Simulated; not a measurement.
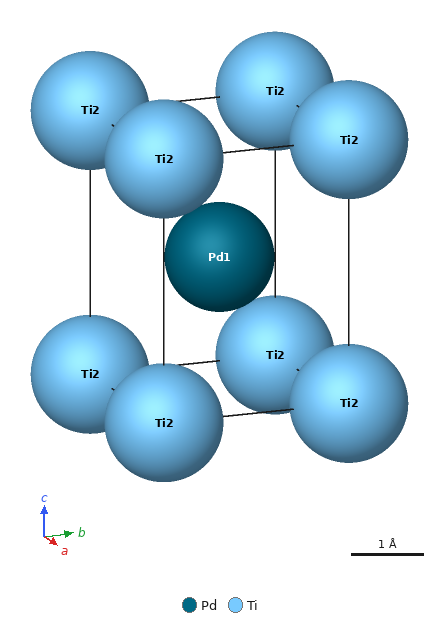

Fig. 1: The structure (spheres-only view of the cell of the calculation, seen slightly off an axis; atoms are numbered from 1 in the order of the input).

## TiPd: a changed input and its effect

System: TiPd (P4/mmm, 2 atoms in the cell).
Method of the first run: Kohn-Sham DFT of a periodic cell, PBE0, built-in PAW, no spin polarisation.

The structure derives from a Materials Project entry. Text and figures count atoms from 1; the logs count them from 0 in places.

### Input file, the first run
```yaml
crystal:
  lattice:
    - [2.7766677681, 0.0, 0.0]
    - [0.0, 2.7766677681, 0.0]
    - [0.0, 0.0, 3.8135177781]
  atoms:
    - { symbol: Pd, position: [0.5, 0.5, 0.5] }
    - { symbol: Ti, position: [0.0, 0.0, 0.0] }
hamiltonian:
  xc: pbe0
  pseudopotentials: { kind: paw }
kpoints:
  mp_grid: { grid: [6, 6, 4] }
scf:
  occupations: { method: fermi_dirac, width: 0.05 }
output:
  forces: true
  stress: true
  eigenvalues: true
```

Launched with:
```bash
dft run input.yaml --threads 2 --pin off --max-ram 5632MiB --backend cpu --events-out ev --progress --plain --runs-dir out
```

Hardware: 2 threads of Intel Xeon @ 2.50GHz (Skylake/Cascade Lake), 189 GiB of memory available, shared host.

### Output, shortened to warnings, some set-up lines, iterations and results (the first run)
```
Warning: output.stress: scf.convergence.dr2_threshold = 1e-7 eV (the SCF's general default) is looser than the 2e-10 eV advised for a printed stress (1e-10 eV for each atom of the cell: 2). What an SCF threshold leaves in a stress goes as its square root, and in the free energy as the threshold itself, and one threshold admits the most on a small cell: of the crystals measured, under no hybrid …
Warning: output.stress: scf.exx.energy_threshold = 1e-6 eV is looser than the 2e-8 eV advised for a stress under a hybrid functional (1e-8 eV for each atom of the cell: 2). Every SCF of the exchange loop can meet its threshold on dr2 while the loop round them stops early: no threshold on dr2 bounds what that leaves in the stress. Set scf.exx.energy_threshold to 2e-8 eV or tighter. The threshold …
Basis set: ecut = 420 eV, 585 PW (Γ), exchange–correlation on 40×40×54 points (8 copies of the dense FFT grid, shifted against one another)
Symmetry: 16 space group operations
k-points: 30 of 144
Initial density: superposition of atomic densities (neutral atoms: chi_scale 0, normalization atom), corrected by the library's trained network
[...]
SCF iter   1: F=—  HF=-9473.503273 eV  |F-HF|=—  |Δ(HF+E_count)|=         —  Δρ=7.08e-3  dr2=7.05e-3  ethr=1.77e-3  ⟨swp⟩=5.5  Hψ=2162  notcnv=0
SCF iter   2: F=—  HF=-9473.502280 eV  |F-HF|=—  |Δ(HF+E_count)|=   9.92e-4  Δρ=3.68e-3  dr2=2.09e-3  ethr=2.35e-5  ⟨swp⟩=3.1  Hψ=1171  notcnv=0
SCF iter   3: F=—  HF=-9473.501870 eV  |F-HF|=—  |Δ(HF+E_count)|=   4.10e-4  Δρ=4.94e-4  dr2=4.24e-5  ethr=1.45e-7  ⟨swp⟩=3.8  Hψ=2434  notcnv=0
SCF iter   4: F=—  HF=-9473.501866 eV  |F-HF|=—  |Δ(HF+E_count)|=   3.45e-6  Δρ=2.59e-4  dr2=1.86e-5  ethr=1.41e-7  ⟨swp⟩=3.7  Hψ=1461  notcnv=0
SCF iter   5: F=—  HF=-9473.501863 eV  |F-HF|=—  |Δ(HF+E_count)|=   3.92e-6  Δρ=2.05e-5  dr2=4.65e-8  ethr=6.20e-8  ⟨swp⟩=2.0  Hψ=2260  notcnv=0
[... 41 lines ...]
SCF iter  12: F=-9474.851152 eV  HF=-9474.851152 eV  |F-HF|=0.00e0  |Δ(HF+E_count)|=  1.36e-10  Δρ=2.10e-7  dr2=1.13e-11  ethr=1.00e-12  ⟨swp⟩=3.2  Hψ=1091  notcnv=0
SCF 6 converged in 12 iterations: F = -9474.851152 eV  dr2 = 1.13e-11
SCF iter   1: F=—  HF=-9474.851152 eV  |F-HF|=—  |Δ(HF+E_count)|=         —  Δρ=6.87e-7  dr2=8.08e-11  ethr=4.44e-10  ⟨swp⟩=3.9  Hψ=1257  notcnv=0
SCF iter   2: F=-9474.851152 eV  HF=-9474.851152 eV  |F-HF|=1.09e-11  |Δ(HF+E_count)|=  1.35e-10  Δρ=3.68e-7  dr2=1.96e-11  ethr=1.00e-12  ⟨swp⟩=4.0  Hψ=1305  notcnv=0
SCF 7 converged in 2 iterations: F = -9474.851152 eV  dr2 = 1.96e-11
  Residual-converged pass: ⟨swp⟩=2.0  Hψ=854  notcnv=0  max |occ|·‖R‖ = 2.4e-6 eV (tolerance 2.4e-6 eV)  dr2=1.96e-11  dr2_onsite=3.85e-12  max |Δocc| = 3.6e-15
hybrid outer 6: dexx = +1.135e-10 eV, tail = 4.89e-11 eV, Δε = 4.14e-5 eV (about 8.67e-6 eV left of the loop's levels), ΔF = 1.14e-28 eV/Å (tail 3.80e-29)
hybrid SCF converged: 6 outer / 37 inner (+7 warm-up), last move |dexx| = 1.13e-10 eV, tail = 4.89e-11 eV
Stability not checked: this state was not tested for a lower state beside it, because the functional holds exact exchange (a hybrid, or Hartree-Fock), whose exchange loop this test does not read (fock_operator; see scf.lower_state_search)
Free energy (F): -9474.851152 eV
Frozen-core exchange: fock
Harris-Foulkes:  -9474.851152 eV  (|F-HF|=1.09e-11)
Internal energy: -9474.850728 eV  (E = F + TS)
E sigma→0 (E₀):  -9474.850940 eV
Entropy (-TS):   -0.000424 eV (-0.212 meV/atom)
Fermi energy:    18.602036 eV
--- Per-component energies (eV) ---
  E_band       = -363.592433
  E_kinetic    = 789.515436
  E_local      = -2586.098530  (includes V_loc(G=0)·N_el)
  E_nonlocal   = 219.132103
  E_hartree    = 1066.011487
  E_xc         = -207.942121
  E_vxc        = -260.467543  (∫ρ·V_xc dr)
  E_exx        = -122.395156  (= α·E_x^exact, valence–valence)
  E_paw        = -4735.534050  (= ΣΔE_a)
  E_vpaw       = -412.907055  (= ΣTr[D̂ρ^β])
  E_aug_tail   = 0.000354  (compensation charges beyond the density's cutoff)
  E_ewald      = -3896.813094
  E_core_change = -0.727159  (= ΣΔE_core)
  E_smearing   = -0.000424  (= −TS)
  E_closure    = 0.000000  (closes the sum)
  Σ components = -9474.851152   (vs F -9474.851152, Δ=0.00e0)
--- Forces (eV/Å), atoms counted from 1 ---
  atom   1  Pd    -0.00000000    -0.00000000     0.00000000
  atom   2  Ti    -0.00000000     0.00000000     0.00000000
  max |Σ_I F_I| component: 8.87e-30 eV/Å
--- Stress (GPa, compression-positive) ---
        4.981250       0.000000       0.000000
        0.000000       4.981250       0.000000
        0.000000       0.000000       8.044743
  P = ⅓ Tr σ = 6.0024 GPa (60.024 kbar)
```

For the second run the input was changed thus:
```diff
-    - [2.7766677681, 0.0, 0.0]
-    - [0.0, 2.7766677681, 0.0]
-    - [0.0, 0.0, 3.8135177781]
+    - [2.7572498757, 0.0, 0.0]
+    - [0.0, 2.7572498757, 0.0]
+    - [0.0, 0.0, 3.7868489491]
```

Predict how the results change.

With the same functional and potentials, the second run lies 15.8 meV per atom higher. The pressure goes from 6.00 to 10.57 GPa. The volume per atom goes from 14.70 to 14.39 Å³. The cell is scaled evenly with the atoms at fixed fractional positions, so −ΔP/Δ ln V estimates the bulk modulus midway between the two volumes: about 220 GPa. The SCF takes 43 iterations against 44. The plane waves at Γ go from 585 to 561.

### Output, shortened to warnings, some set-up lines, iterations and results (the second run)
```
Warning: output.stress: scf.convergence.dr2_threshold = 1e-7 eV (the SCF's general default) is looser than the 2e-10 eV advised for a printed stress (1e-10 eV for each atom of the cell: 2). What an SCF threshold leaves in a stress goes as its square root, and in the free energy as the threshold itself, and one threshold admits the most on a small cell: of the crystals measured, under no hybrid …
Warning: output.stress: scf.exx.energy_threshold = 1e-6 eV is looser than the 2e-8 eV advised for a stress under a hybrid functional (1e-8 eV for each atom of the cell: 2). Every SCF of the exchange loop can meet its threshold on dr2 while the loop round them stops early: no threshold on dr2 bounds what that leaves in the stress. Set scf.exx.energy_threshold to 2e-8 eV or tighter. The threshold …
Basis set: ecut = 420 eV, 561 PW (Γ), exchange–correlation on 40×40×54 points (8 copies of the dense FFT grid, shifted against one another)
Symmetry: 16 space group operations
k-points: 30 of 144
Initial density: superposition of atomic densities (neutral atoms: chi_scale 0, normalization atom), corrected by the library's trained network
[...]
SCF iter   1: F=—  HF=-9473.453754 eV  |F-HF|=—  |Δ(HF+E_count)|=         —  Δρ=7.22e-3  dr2=6.99e-3  ethr=1.77e-3  ⟨swp⟩=5.5  Hψ=2159  notcnv=0
SCF iter   2: F=—  HF=-9473.452686 eV  |F-HF|=—  |Δ(HF+E_count)|=   1.07e-3  Δρ=3.73e-3  dr2=2.07e-3  ethr=2.33e-5  ⟨swp⟩=3.3  Hψ=1188  notcnv=0
SCF iter   3: F=—  HF=-9473.452259 eV  |F-HF|=—  |Δ(HF+E_count)|=   4.27e-4  Δρ=5.05e-4  dr2=4.30e-5  ethr=1.50e-7  ⟨swp⟩=3.9  Hψ=2400  notcnv=0
SCF iter   4: F=—  HF=-9473.452254 eV  |F-HF|=—  |Δ(HF+E_count)|=   4.44e-6  Δρ=2.52e-4  dr2=1.75e-5  ethr=1.43e-7  ⟨swp⟩=3.8  Hψ=1427  notcnv=0
SCF iter   5: F=—  HF=-9473.452251 eV  |F-HF|=—  |Δ(HF+E_count)|=   3.59e-6  Δρ=2.10e-5  dr2=4.89e-8  ethr=5.85e-8  ⟨swp⟩=2.0  Hψ=2260  notcnv=0
[... 39 lines ...]
SCF iter  13: F=-9474.819582 eV  HF=-9474.819582 eV  |F-HF|=0.00e0  |Δ(HF+E_count)|=  2.18e-11  Δρ=4.50e-8  dr2=1.05e-12  ethr=1.00e-12  ⟨swp⟩=2.4  Hψ=1043  notcnv=0
SCF 5 converged in 13 iterations: F = -9474.819582 eV  dr2 = 1.05e-12
SCF iter   1: F=—  HF=-9474.819582 eV  |F-HF|=—  |Δ(HF+E_count)|=         —  Δρ=1.22e-6  dr2=3.48e-10  ethr=4.44e-10  ⟨swp⟩=3.6  Hψ=1282  notcnv=0
SCF iter   2: F=-9474.819582 eV  HF=-9474.819582 eV  |F-HF|=5.09e-11  |Δ(HF+E_count)|=  3.02e-10  Δρ=7.74e-7  dr2=9.15e-11  ethr=1.06e-12  ⟨swp⟩=4.2  Hψ=1513  notcnv=0
SCF 6 converged in 2 iterations: F = -9474.819582 eV  dr2 = 9.15e-11
  Residual-converged pass: ⟨swp⟩=2.0  Hψ=752  notcnv=0  max |occ|·‖R‖ = 2.4e-6 eV (tolerance 2.4e-6 eV)  dr2=9.15e-11  dr2_onsite=7.59e-12  max |Δocc| = 2.1e-14
hybrid outer 5: dexx = +3.170e-10 eV, tail = 2.46e-10 eV, Δε = 5.22e-5 eV (about 1.57e-5 eV left of the loop's levels), ΔF = 1.38e-30 eV/Å (tail 4.55e-31)
hybrid SCF converged: 5 outer / 36 inner (+7 warm-up), last move |dexx| = 3.17e-10 eV, tail = 2.46e-10 eV
Stability not checked: this state was not tested for a lower state beside it, because the functional holds exact exchange (a hybrid, or Hartree-Fock), whose exchange loop this test does not read (fock_operator; see scf.lower_state_search)
Free energy (F): -9474.819582 eV
Frozen-core exchange: fock
Harris-Foulkes:  -9474.819582 eV  (|F-HF|=5.09e-11)
Internal energy: -9474.819237 eV  (E = F + TS)
E sigma→0 (E₀):  -9474.819410 eV
Entropy (-TS):   -0.000345 eV (-0.172 meV/atom)
Fermi energy:    19.068669 eV
--- Per-component energies (eV) ---
  E_band       = -350.572715
  E_kinetic    = 790.831949
  E_local      = -2545.182370  (includes V_loc(G=0)·N_el)
  E_nonlocal   = 219.111095
  E_hartree    = 1051.882690
  E_xc         = -208.314645
  E_vxc        = -260.968140  (∫ρ·V_xc dr)
  E_exx        = -122.513843  (= α·E_x^exact, valence–valence)
  E_paw        = -4735.650967  (= ΣΔE_a)
  E_vpaw       = -413.103575  (= ΣTr[D̂ρ^β])
  E_aug_tail   = 0.000356  (compensation charges beyond the density's cutoff)
  E_ewald      = -3924.256344
  E_core_change = -0.727159  (= ΣΔE_core)
  E_smearing   = -0.000345  (= −TS)
  E_closure    = 0.000000  (closes the sum)
  Σ components = -9474.819582   (vs F -9474.819582, Δ=1.82e-12)
--- Forces (eV/Å), atoms counted from 1 ---
  atom   1  Pd     0.00000000     0.00000000     0.00000000
  atom   2  Ti    -0.00000000    -0.00000000     0.00000000
  max |Σ_I F_I| component: 4.14e-29 eV/Å
--- Stress (GPa, compression-positive) ---
        9.413885       0.000000       0.000000
        0.000000       9.413885       0.000000
        0.000000       0.000000      12.871291
  P = ⅓ Tr σ = 10.5664 GPa (105.664 kbar)
```

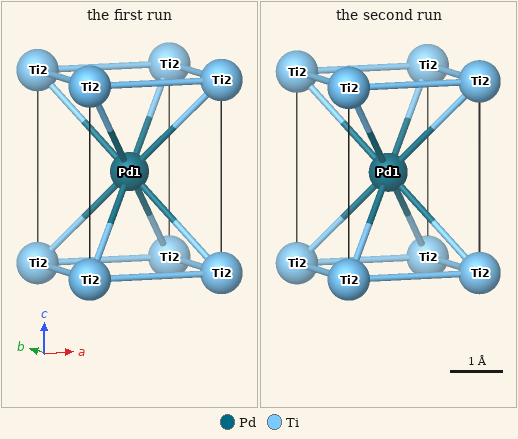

Fig. 2: The two input geometries at one scale (ball-and-stick view of the cell of the calculation, seen slightly off an axis). The atoms keep their places relative to the cell (all moves are under 0.005 Å). The volume changes by −2.1 %, with a = b 2.777 → 2.757 Å (−0.7 %), c 3.814 → 3.787 Å (−0.7 %). Among the contacts that change: Pd1–Pd1 2.777 → 2.757 Å, Ti2–Ti2 2.777 → 2.757 Å, Pd1–Ti2 2.737 → 2.718 Å.

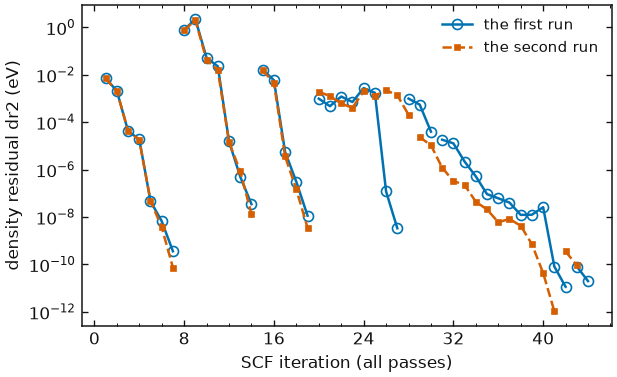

Fig. 3: Convergence of the two runs: density residual dr2 against the SCF iteration. A break in a curve parts two SCF passes. The first run takes 44 iterations in all, and the second run takes 43.

### The two runs side by side

```csv
quantity,the first run,the second run
outcome,converged,converged
free energy per atom (eV),−4737.4256,−4737.4098
gap on the mesh (eV),0.00,0.00
pressure (GPa),6.00,10.57
volume per atom (Å³),14.70,14.39
largest force (eV/Å),0.000,0.000
SCF iterations,44,43
irreducible k-points,30,30
plane waves at Γ,585,561
wall time (shared host),1.8 min,1.7 min
```

For both runs: Warnings: the exchange loop's threshold is looser than advised for the stress; the SCF threshold is looser than advised for the printed stress. For the first run: The cell is under a pressure of 6.0 GPa at this level, so it is not at its equilibrium volume. For the second run: The cell is under a pressure of 10.6 GPa at this level, so it is not at its equilibrium volume.
